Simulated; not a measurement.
## Cu_Si in SiC (F-43m), charge 0

One charge state (0) of a substitutional impurity in SiC (F-43m), run in a cell of 54 host atoms with 1 Si taken out and 1 Cu put in.

Method: plane-wave PAW DFT, r2SCAN; relaxation and single points of a defect supercell.

## 1. Starting point

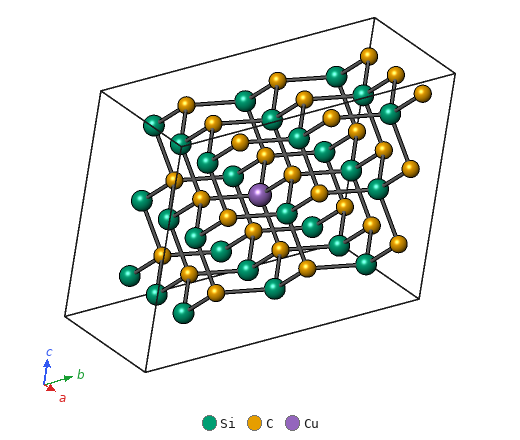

The starting structure, seen slightly off an axis (silicon teal, carbon orange, copper purple).

The cell holds 54 atoms: 26 Si, 27 C and 1 Cu. Its edges and angles: a = 9.242 Å, b = 9.242 Å, c = 9.242 Å, α = 60.0°, β = 60.0°, γ = 60.0°. It derives from SiC (space group F-43m). Nearest the centre at fractional (0.333, 0.667, 0.667): Cu35 at 0.00 Å, C30 at 1.89 Å, C36 at 1.89 Å, C34 at 1.89 Å, C18 at 1.89 Å, Si25 at 3.08 Å, Si31 at 3.08 Å, Si23 at 3.08 Å.

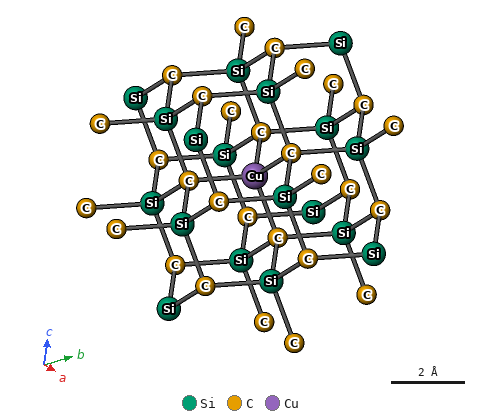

The atoms within 5 Å of the centre.

As a file:

```xyz
54
Lattice="0.0000 6.5349 6.5349 6.5349 0.0000 6.5349 6.5349 6.5349 0.0000" Properties=species:S:1:pos:R:3 pbc="T T T"
Si    0.0000    0.0000    0.0000
C     1.0891    1.0891    1.0891
Si    2.1783    2.1783    0.0000
C     3.2674    3.2674    1.0891
Si    4.3566    4.3566    0.0000
C     5.4457    5.4457    1.0891
Si    2.1783    0.0000    2.1783
C     3.2674    1.0891    3.2674
Si    4.3566    2.1783    2.1783
C     5.4457    3.2674    3.2674
Si    6.5349    4.3566    2.1783
C     7.6240    5.4457    3.2674
Si    4.3566    0.0000    4.3566
C     5.4457    1.0891    5.4457
Si    6.5349    2.1783    4.3566
C     7.6240    3.2674    5.4457
Si    8.7132    4.3566    4.3566
C     9.8023    5.4457    5.4457
Si    0.0000    2.1783    2.1783
C     1.0891    3.2674    3.2674
Si    2.1783    4.3566    2.1783
C     3.2674    5.4457    3.2674
Si    4.3566    6.5349    2.1783
C     5.4457    7.6240    3.2674
Si    2.1783    2.1783    4.3566
C     3.2674    3.2674    5.4457
Si    4.3566    4.3566    4.3566
C     5.4457    5.4457    5.4457
Si    6.5349    6.5349    4.3566
C     7.6240    7.6240    5.4457
Si    4.3566    2.1783    6.5349
C     5.4457    3.2674    7.6240
Si    6.5349    4.3566    6.5349
C     7.6240    5.4457    7.6240
Cu    8.7132    6.5349    6.5349
C     9.8023    7.6240    7.6240
Si    0.0000    4.3566    4.3566
C     1.0891    5.4457    5.4457
Si    2.1783    6.5349    4.3566
C     3.2674    7.6240    5.4457
Si    4.3566    8.7132    4.3566
C     5.4457    9.8023    5.4457
Si    2.1783    4.3566    6.5349
C     3.2674    5.4457    7.6240
Si    4.3566    6.5349    6.5349
C     5.4457    7.6240    7.6240
Si    6.5349    8.7132    6.5349
C     7.6240    9.8023    7.6240
Si    4.3566    4.3566    8.7132
C     5.4457    5.4457    9.8023
Si    6.5349    6.5349    8.7132
C     7.6240    7.6240    9.8023
Si    8.7132    8.7132    8.7132
C     9.8023    9.8023    9.8023
```

Known beforehand: the electronic dielectric constant, 7.06, and the static one, 10.43, computed on the host (DFPT, PBEsol, on the r2SCAN cell), and a cell off the functional's own equilibrium shifts the ionic part.

The cell's shortest repeat is 9.2 Å.

The run is spin-polarised, with the moment locked to 1 μB.

## 2. Relaxation, r2SCAN

Random displacements of about 0.05 Å break the site symmetry at the start, so that the relaxation can reach a distorted minimum if there is one. Forces are taken on a 2×2×2 shifted mesh. The electron count is odd, so at least one spin is unpaired; this run locks the moment at 1 μB.

Contents of q0_M1.relax/input.yaml:

```yaml
crystal:
  lattice:
    - [0.0, 2.17829624, 2.17829624]
    - [2.17829624, 0.0, 2.17829624]
    - [2.17829624, 2.17829624, 0.0]
  atoms:
    - { symbol: Si, position: [0.0, 0.0, 0.0] }
    - { symbol: C, position: [0.25, 0.25, 0.25] }
  supercell: [3, 3, 3]
  defects: [{ substitution: { at: 34, symbol: Cu } }]
basis:
  ecutwfc: 500
  xc_grid: 2
hamiltonian:
  xc: r2scan
  pseudopotentials: { kind: paw, paw: { folder: soft_1 } }
kpoints:
  mp_grid: { grid: [2, 2, 2], shift: [0.5, 0.5, 0.5] }
magnetization:
  spin_polarized: true
  initial_magnetization: 1
  spin_locking: { lock_magnetization: hard }
scf:
  occupations: { method: fixed }
  max_iter: 60
output:
  forces: true
  charged_corrections: { epsilon: 7.06, static_epsilon: 10.43 }
relax:
  f_tol: 0.02
  max_steps: 80
  random_displacement: { amplitude: 0.05, seed: 6135 }
checkpoint:
  write: "../q0_M1.relax.run"
  compress: false
  write_wavefunctions: true
  write_every: 100000
```

Run with:

```bash
$ dft run input.yaml --threads 4 --pin off --max-ram 7536MiB --backend cpu --events-out ev --progress --plain --runs-dir out
```

Numbers of over 12 decimals in the logs are rounded to 6 here.

Output:

```text
[... repeated set-up lines and file paths are left out, and long positions are rounded to six places ...]
Warning: This run holds its total moment fixed (magnetization.spin_locking.lock_magnetization: hard) and mixes its density by anderson or broyden (scf.mixing.algorithm, typed or taken by auto). [...]
Engine: dft, aarch64-unknown-linux-gnu
Pseudopotentials: kind: paw
Pseudopotential: Si, paw, valence charge 4, recommended cutoff 500 eV (meta_gga), soft_1/Si.paw
Pseudopotential: C, paw, valence charge 4, recommended cutoff 500 eV (meta_gga), soft_1/C.paw
Pseudopotential: Cu, paw, valence charge 19, recommended cutoff 500 eV (meta_gga), soft_1/Cu.paw
Functional definition: r2SCAN
  parameter k0 = 0.174
  parameter k1 = 0.065
  parameter a1 = 4.9479
  exchange = r2scan_x(k0 = k0, k1 = k1, a1 = a1)
  correlation = r2scan_c
Crystal: 54 atoms, lattice volume = 558.142 Å³
Basis set: ecut = 500 eV, 14163 PW (Γ), exchange–correlation on 144×144×144 points (8 copies of the dense FFT grid, shifted against one another)
Bands: 170, of which v1, the nominal top of the filled ones, is band 116 counted from 1 (115 counted from 0)
Symmetry: 1 space group operations
k-points: 4 of 8 (time reversal used)
Non-local potential: Si, projectors of the file, l = 0: 2, l = 1: 2, l = 2: 1
Non-local potential: C, projectors of the file, l = 0: 2, l = 1: 2, l = 2: 1
Non-local potential: Cu, projectors of the file, l = 0: 3, l = 1: 2, l = 2: 3, l = 3: 1
PAW form: soft (Blöchl's): semilocal exchange-correlation on the pseudo side does not see the compensation charge
PAW frozen core: Si, regenerated for the run's functional (the file was generated under x = pbe(κ = 0.804, μ = 0.219515), c = pbe(β = 0.066725))
PAW frozen core: C, regenerated for the run's functional (the file was generated under x = pbe(κ = 0.804, μ = 0.219515), c = pbe(β = 0.066725))
PAW frozen core: Cu, regenerated for the run's functional (the file was generated under x = pbe(κ = 0.804, μ = 0.219515), c = pbe(β = 0.066725))
PAW one-centre angular grid: Si, 302 points (default); XC on 160 Gauss nodes
PAW one-centre angular grid: C, 302 points (default); XC on 219 of its mesh's 2255 points in the sphere
PAW one-centre angular grid: Cu, 590 points (default); XC on 160 Gauss nodes
Initial density: superposition of atomic densities (chi_scale 0.1, normalization cell)
Starting moments: Σ|m| = 1 μB on 54 of 54 sites
Initial wavefunctions: pseudopotential atomic-orbital guess
Functional: x = r2scan, c = r2scan; τ floored in thin density (d = 2e-4 eV/Å³)
SCF iter   1: F=—  HF=-30094.630828 eV  |F-HF|=—  |Δ(HF+E_count)|=         —  Δρ=1.19e-1 (↑1.01e-1 ↓1.19e-1)  dr2=2.75e2  dr2_τ=3.99e0  dr2_m=7.33e-1  M=1.000 μB ∫|m|=1.001 μB  β_m=1.20  ethr=3.10e-3  ⟨swp⟩=5.0  Hψ=4676  notcnv=0  defer=412
preconditioner: auto → Resta (q_TF=auto, 2.355 Å⁻¹)  ε∞=4.1  [insulator: Δε(μ)=0.009 eV  Ē_g=13.336 eV  n_scr=136 (ndim 8)  ℏωp=23.5 eV  f_vac=0.000  ε∞_Penn≈4.1]
spin=Collinear: Resta preconditioning applied to the charge; magnetization (m = ρ↑ − ρ↓) channel mixes plain (no charge-response kernel on spin).
SCF iter   2: F=—  HF=-30069.181537 eV  |F-HF|=—  |Δ(HF+E_count)|=    2.54e1  Δρ=7.41e-2 (↑5.49e-2 ↓7.41e-2)  dr2=8.02e1  dr2_τ=2.83e-1  dr2_m=9.88e-1  M=1.000 μB ∫|m|=1.006 μB  β_m=1.20  ethr=3.10e-3  ⟨swp⟩=4.0  Hψ=4067  notcnv=0  defer=408  κ⁻¹=1.0e0(r=1)
SCF iter   3: F=—  HF=-30053.376636 eV  |F-HF|=—  |Δ(HF+E_count)|=    1.58e1  Δρ=3.25e-2 (↑3.25e-2 ↓3.11e-2)  dr2=2.41e1  dr2_τ=9.94e-2  dr2_m=4.10e-2  M=1.000 μB ∫|m|=1.080 μB  β_m=1.20  ethr=3.10e-3  ⟨swp⟩=4.0  Hψ=2895  notcnv=0  defer=410  κ⁻¹=3.2e-2(r=2)
SCF iter   4: F=—  HF=-30051.620359 eV  |F-HF|=—  |Δ(HF+E_count)|=    1.76e0  Δρ=2.94e-2 (↑2.87e-2 ↓2.94e-2)  dr2=1.38e1  dr2_τ=3.81e-2  dr2_m=3.02e-2  M=1.000 μB ∫|m|=1.349 μB  β_m=1.20  ethr=3.10e-3  ⟨swp⟩=5.0  Hψ=2471  notcnv=0  defer=411  κ⁻¹=4.4e-3(r=3)
SCF iter   5: F=—  HF=-30050.657880 eV  |F-HF|=—  |Δ(HF+E_count)|=   9.62e-1  Δρ=1.22e-2 (↑1.15e-2 ↓1.22e-2)  dr2=1.90e0  dr2_τ=7.24e-3  dr2_m=1.76e-2  M=1.000 μB ∫|m|=1.297 μB  β_m=1.20  ethr=3.10e-3  ⟨swp⟩=3.0  Hψ=2378  notcnv=0  defer=418  κ⁻¹=1.3e-3(r=4)
SCF iter   6: F=—  HF=-30050.824478 eV  |F-HF|=—  |Δ(HF+E_count)|=   1.67e-1  Δρ=6.81e-3 (↑6.50e-3 ↓6.81e-3)  dr2=6.66e-1  dr2_τ=2.50e-3  dr2_m=5.75e-3  M=1.000 μB ∫|m|=1.340 μB  β_m=1.20  ethr=8.23e-4  ⟨swp⟩=2.0  Hψ=2364  notcnv=0  defer=420  κ⁻¹=5.0e-4(r=5)
SCF iter   7: F=—  HF=-30050.841250 eV  |F-HF|=—  |Δ(HF+E_count)|=   1.68e-2  Δρ=1.52e-3 (↑1.52e-3 ↓1.30e-3)  dr2=3.80e-2  dr2_τ=2.18e-4  dr2_m=4.57e-4  M=1.000 μB ∫|m|=1.398 μB  β_m=1.20  ethr=2.88e-4  ⟨swp⟩=2.0  Hψ=1093  notcnv=0  defer=420  κ⁻¹=9.8e-5(r=6)
SCF iter   8: F=—  HF=-30050.843565 eV  |F-HF|=—  |Δ(HF+E_count)|=   2.31e-3  Δρ=7.26e-4 (↑6.54e-4 ↓7.26e-4)  dr2=5.27e-3  dr2_τ=3.99e-5  dr2_m=1.07e-4  M=1.000 μB ∫|m|=1.431 μB  β_m=1.20  ethr=1.65e-5  ⟨swp⟩=2.5  Hψ=1544  notcnv=0  defer=420  κ⁻¹=5.6e-6(r=7)
SCF iter   9: F=—  HF=-30050.847106 eV  |F-HF|=—  |Δ(HF+E_count)|=   3.54e-3  Δρ=7.86e-4 (↑6.24e-4 ↓7.86e-4)  dr2=6.38e-3  dr2_τ=1.56e-5  dr2_m=5.78e-5  M=1.000 μB ∫|m|=1.458 μB  β_m=1.20  ethr=2.28e-6  ⟨swp⟩=2.0  Hψ=1918  notcnv=0  defer=420  κ⁻¹=1.2e-6(r=8)
SCF iter  10: F=—  HF=-30050.849320 eV  |F-HF|=—  |Δ(HF+E_count)|=   2.21e-3  Δρ=3.13e-4 (↑2.91e-4 ↓3.13e-4)  dr2=1.34e-3  dr2_τ=5.56e-6  dr2_m=1.72e-5  M=1.000 μB ∫|m|=1.486 μB  β_m=1.20  ethr=2.28e-6  ⟨swp⟩=2.0  Hψ=1918  notcnv=0  defer=420  κ⁻¹=1.6e-6(r=8)
SCF iter  11: F=—  HF=-30050.849400 eV  |F-HF|=—  |Δ(HF+E_count)|=   8.01e-5  Δρ=1.76e-4 (↑1.47e-4 ↓1.76e-4)  dr2=4.29e-4  dr2_τ=1.69e-6  dr2_m=8.63e-6  M=1.000 μB ∫|m|=1.488 μB  β_m=1.20  ethr=5.80e-7  ⟨swp⟩=2.0  Hψ=1081  notcnv=0  defer=420  κ⁻¹=5.4e-7(r=8)
SCF iter  12: F=—  HF=-30050.849392 eV  |F-HF|=—  |Δ(HF+E_count)|=   8.05e-6  Δρ=4.52e-5 (↑4.52e-5 ↓3.04e-5)  dr2=2.15e-5  dr2_τ=2.63e-7  dr2_m=1.70e-6  M=1.000 μB ∫|m|=1.488 μB  β_m=1.20  ethr=1.86e-7  ⟨swp⟩=2.0  Hψ=1726  notcnv=0  defer=420  κ⁻¹=9.3e-7(r=8)
SCF iter  13: F=—  HF=-30050.849428 eV  |F-HF|=—  |Δ(HF+E_count)|=   3.53e-5  Δρ=5.38e-5 (↑5.38e-5 ↓5.36e-5)  dr2=3.76e-5  dr2_τ=9.46e-8  dr2_m=1.00e-6  M=1.000 μB ∫|m|=1.489 μB  β_m=1.20  ethr=4.33e-9  ⟨swp⟩=5.0  Hψ=4086  notcnv=0  κ⁻¹=1.7e-6(r=8)
SCF iter  14: F=—  HF=-30050.849453 eV  |F-HF|=—  |Δ(HF+E_count)|=   2.58e-5  Δρ=3.05e-5 (↑3.05e-5 ↓2.70e-5)  dr2=9.48e-6  dr2_τ=4.86e-8  dr2_m=5.10e-7  M=1.000 μB ∫|m|=1.493 μB  β_m=1.20  ethr=4.33e-9  ⟨swp⟩=2.4  Hψ=3952  notcnv=0  κ⁻¹=1.6e-6(r=8)
[...]
relax step   2: F+E_penalty+E_count = -30052.27458867 eV  Δ(F+E_penalty+E_count) = -1.425e0 eV  max|allowed force component| = 1.165e0 eV/Å  Δτ_max = 0.0740 Å  (8 SCF iters, dr2 threshold 1.00e-4 eV, accepted)
relax step   3: F+E_penalty+E_count = -30052.85991155 eV  Δ(F+E_penalty+E_count) = -5.853e-1 eV  max|allowed force component| = 7.641e-2 eV/Å  Δτ_max = 0.0826 Å  (8 SCF iters, dr2 threshold 8.49e-5 eV, accepted)
relax step   4: F+E_penalty+E_count = -30052.86135994 eV  Δ(F+E_penalty+E_count) = -1.448e-3 eV  max|allowed force component| = 2.188e-2 eV/Å  Δτ_max = 0.0049 Å  (10 SCF iters, accepted)
relax step   5: F+E_penalty+E_count = -30052.86149073 eV  Δ(F+E_penalty+E_count) = -1.308e-4 eV  max|allowed force component| = 7.781e-3 eV/Å  Δτ_max = 0.0018 Å  (8 SCF iters, accepted)
SCF iter   1: F=—  HF=-30052.861724 eV  |F-HF|=—  |Δ(HF+E_count)|=         —  Δρ=4.41e-5 (↑4.29e-5 ↓4.41e-5)  dr2=3.66e-5  dr2_τ=1.38e-5  dr2_m=1.17e-6  M=1.000 μB ∫|m|=1.353 μB  β_m=1.20  ethr=1.54e-7  ⟨swp⟩=4.0  Hψ=2547  notcnv=0  defer=420
SCF iter   2: F=—  HF=-30052.861516 eV  |F-HF|=—  |Δ(HF+E_count)|=   2.08e-4  Δρ=3.17e-5 (↑3.17e-5 ↓2.84e-5)  dr2=1.91e-5  dr2_τ=3.66e-8  dr2_m=9.87e-8  M=1.000 μB ∫|m|=1.353 μB  β_m=1.20  ethr=1.59e-8  ⟨swp⟩=2.0  Hψ=2348  notcnv=0  defer=382  κ⁻¹=1.0e0(r=1)
SCF iter   3: F=—  HF=-30052.861513 eV  |F-HF|=—  |Δ(HF+E_count)|=   3.25e-6  Δρ=1.69e-5 (↑1.59e-5 ↓1.69e-5)  dr2=5.18e-6  dr2_τ=1.41e-8  dr2_m=4.14e-8  M=1.000 μB ∫|m|=1.353 μB  β_m=1.20  ethr=8.28e-9  ⟨swp⟩=2.5  Hψ=1605  notcnv=0  defer=382  κ⁻¹=2.2e-1(r=2)
SCF iter   4: F=—  HF=-30052.861512 eV  |F-HF|=—  |Δ(HF+E_count)|=   5.04e-7  Δρ=5.04e-6 (↑5.02e-6 ↓5.04e-6)  dr2=3.89e-7  dr2_τ=2.18e-9  dr2_m=1.17e-8  M=1.000 μB ∫|m|=1.353 μB  β_m=1.20  ethr=2.24e-9  ⟨swp⟩=2.0  Hψ=1890  notcnv=0  defer=382  κ⁻¹=1.6e-2(r=3)
SCF iter   5: F=—  HF=-30052.861512 eV  |F-HF|=—  |Δ(HF+E_count)|=   1.32e-7  Δρ=3.08e-6 (↑3.08e-6 ↓2.87e-6)  dr2=1.28e-7  dr2_τ=5.29e-10  dr2_m=2.21e-9  M=1.000 μB ∫|m|=1.353 μB  β_m=1.20  ethr=4.33e-11  ⟨swp⟩=4.0  Hψ=3822  notcnv=0  κ⁻¹=4.1e-3(r=4)
SCF iter   6: F=-30052.861512 eV  HF=-30052.861512 eV  |F-HF|=1.12e-8  |Δ(HF+E_count)|=   6.35e-8  Δρ=1.49e-6 (↑1.49e-6 ↓1.44e-6)  dr2=2.94e-8  dr2_τ=1.71e-10  dr2_m=4.71e-10  M=1.000 μB ∫|m|=1.353 μB  ethr=4.33e-11  ⟨swp⟩=3.1  Hψ=3241  notcnv=0
SCF 6 converged in 6 iterations: F = -30052.861512 eV  dr2 = 2.94e-8
relax step   6: F+E_penalty+E_count = -30052.86151224 eV  Δ(F+E_penalty+E_count) = -2.150e-5 eV  max|allowed force component| = 3.293e-3 eV/Å  Δτ_max = 0.0008 Å  (6 SCF iters, accepted)
NSCF: frozen V_eff on 4 k-points
the band table was solved once a step of the walk had ended and its energy, with any forces and stress, was formed, with the checks that follow a solve (7796 applications of the Hamiltonian). They found nothing against the state; [...]
iter 1 solved again at ethr=1.27e-11 eV; its pass at ethr=3.10e-3 eV (dr2=2.94e-8 eV) is discarded
SCF iter   1: F=—  HF=-30052.861512 eV  |F-HF|=—  |Δ(HF+E_count)|=         —  Δρ=1.49e-6 (↑1.49e-6 ↓1.44e-6)  dr2=2.93e-8  dr2_τ=1.72e-10  dr2_m=4.72e-10  M=1.000 μB ∫|m|=1.353 μB  β_m=1.20  ethr=1.27e-11  ⟨swp⟩=1.0  Hψ=3792  notcnv=0
SCF iter   2: F=-30052.861512 eV  HF=-30052.861512 eV  |F-HF|=9.35e-9  |Δ(HF+E_count)|=   7.25e-9  Δρ=1.15e-6 (↑1.15e-6 ↓1.05e-6)  dr2=1.62e-8  dr2_τ=8.44e-11  dr2_m=1.42e-10  M=1.000 μB ∫|m|=1.353 μB  ethr=1.27e-11  ⟨swp⟩=3.0  Hψ=2703  notcnv=0
SCF 7 converged in 2 iterations: F = -30052.861512 eV  dr2 = 1.62e-8
NSCF: frozen V_eff on 4 k-points
the band table was solved once a step of the walk had ended and its energy, with any forces and stress, was formed, with the checks that follow a solve (4982 applications of the Hamiltonian). They found nothing against the state; [...]
SCF converged after 2 iterations
Stability not checked: this state was not tested for a lower state beside it, because the mixer in use, unlike msr1, does not test its closes by its own steps (another_mixer; see scf.mixing.algorithm and scf.lower_state_search)
Magnetization: 1.0000 μB (116.0000 up, 115.0000 down)
Absolute magnetization: 1.3821 μB (∫|ρ↑−ρ↓|, with the PAW one-centre terms)
Spin contamination: 0.1657 ħ² per cell (⟨S²⟩ above its minimum at these occupations)
Per-site moments (μB) at R_I (Å): [(-6.0865733706252276e-5, 0.777864), (0.000169947, 0.778080), (6.721195248065723e-6, 0.777724), [... 51 left out ...]
Free energy (F): -30052.861512 eV
Harris-Foulkes:  -30052.861512 eV  (|F-HF|=9.35e-9)
Internal energy: -30052.861512 eV  (E = F + TS)
E sigma→0 (E₀):  -30052.861512 eV
Fermi energy:    10.163673 (↑ 10.134363, ↓ 10.192983) eV
--- Per-component energies (eV) ---
  E_band       = 166.594423
  E_kinetic    = 3823.017959
  E_local      = -9810.999402  (includes V_loc(G=0)·N_el)
  E_nonlocal   = 2058.984129
  E_hartree    = 4092.808660
  E_xc         = -2746.395548
  E_vxc        = -3217.695438  (∫ρ·V_xc dr)
  E_paw        = -18043.850643  (= ΣΔE_a)
  E_vpaw       = -1023.931924  (= ΣTr[D̂ρ^β])
  E_aug_tail   = 0.000818  (compensation charges beyond the density's cutoff)
  E_vtau       = 151.601741  (kinetic-family band-sum trace: ∫τ·v_τ [+ j·A + Jᵃ·Aᵃ] dr)
  E_ewald      = -9423.470222
  E_core_change = -2.957262  (= ΣΔE_core)
  E_smearing   = -0.000000  (= −TS)
  E_closure    = 0.000000  (closes the sum)
  Σ components = -30052.861512   (vs F -30052.861512, Δ=0.00e0)
--- Forces (eV/Å), atoms counted from 1 ---
  atom   1  Si    -0.00004794    -0.00007384    -0.00025903
  atom   2  C     -0.00007583     0.00012864    -0.00025180
  [... 2 atoms left out ...]
  atom   5  Si     0.00016012    -0.00004253    -0.00028043
  [... 7 atoms left out ...]
  atom  13  Si    -0.00008324    -0.00135767     0.00000240
  [... 4 atoms left out ...]
  atom  18  C     -0.00094395     0.00080007    -0.00163458
  [... 4 atoms left out ...]
  atom  23  Si     0.00015537    -0.00098290     0.00060799
  [... 6 atoms left out ...]
  atom  30  C      0.00324513    -0.00110761    -0.00095539
  atom  31  Si     0.00085423     0.00024561    -0.00069785
  [... 2 atoms left out ...]
  atom  34  C      0.00112946    -0.00087768     0.00073862
  atom  35  Cu    -0.00065963     0.00152381     0.00152984
  atom  36  C     -0.00154636    -0.00077957    -0.00053556
  [... 16 atoms left out ...]
  atom  53  Si    -0.00083077     0.00025567     0.00064017
  [... 1 atom left out ...]
  max |Σ_I F_I| component: 4.24e-3 eV/Å
--- Band table (eV; the first three rows and the last of 8) ---
  k-point 0 ↑: bands = ["-107.2078", "-63.0596", "-63.0404", "-62.9204", [... 162 left out ...] "18.2665", "18.2943", "18.2973", "18.4067"]
  k-point 1 ↑: bands = ["-107.2078", "-63.0596", "-63.0404", "-62.9204", [... 162 left out ...] "18.0753", "18.1317", "18.1742", "18.3197"]
  [... further k-points left out ...]
--- Relaxed structure (6 steps of the walk, 6 accepted, 0 SCFs on fresh bases) ---
  F+E_penalty+E_count = -30052.86151224 eV   max|allowed force component| = 3.293e-3 eV/Å
  atoms:
    - { symbol: Si, position: [-0.000617, 0.000115, 0.000139] }
    - { symbol: C, position: [0.082684, 0.083447, 0.083634] }
    [... 2 atoms left out ...]
    - { symbol: Si, position: [0.000802, 0.000485, 0.666281] }
    [... 7 atoms left out ...]
    - { symbol: Si, position: [0.000314, 0.666009, 0.001092] }
    [... 4 atoms left out ...]
    - { symbol: C, position: [0.067757, 0.754555, 0.755629] }
    [... 4 atoms left out ...]
    - { symbol: Si, position: [0.332380, 0.000319, 0.666574] }
    [... 6 atoms left out ...]
    - { symbol: C, position: [0.420662, 0.400961, 0.754771] }
    - { symbol: Si, position: [0.332149, 0.666822, -6.756335134977531e-5] }
    [... 2 atoms left out ...]
    - { symbol: C, position: [0.421460, 0.754496, 0.401951] }
    - { symbol: Cu, position: [0.332671, 0.666552, 0.666893] }
    - { symbol: C, position: [0.420436, 0.755835, 0.754649] }
    [... 16 atoms left out ...]
    - { symbol: Si, position: [0.665735, 0.666824, 0.666336] }
    [... 1 atom left out ...]
```

Wall time 6.2 min (4 threads of Arm Neoverse V2, shared host); peak memory 3.4 GiB.

[end of part 1 of 2]

[Logs are printed without paths, hosts, clocks, repeated set-up lines and the standing remarks that a program may print on its own settings, such as how far it seeks lower states.]

[Hosts, paths, dates, database ids (printed as entryN), source tags and the programs' standing remarks are cut or masked in the printed files.]

[A defect's name tells the site on which it was built; relaxed atoms can leave that site.]

[For some hosts the program warned that the k-mesh of the response run may be too coarse for force constants and the static dielectric constant; such warnings are not shown here.]
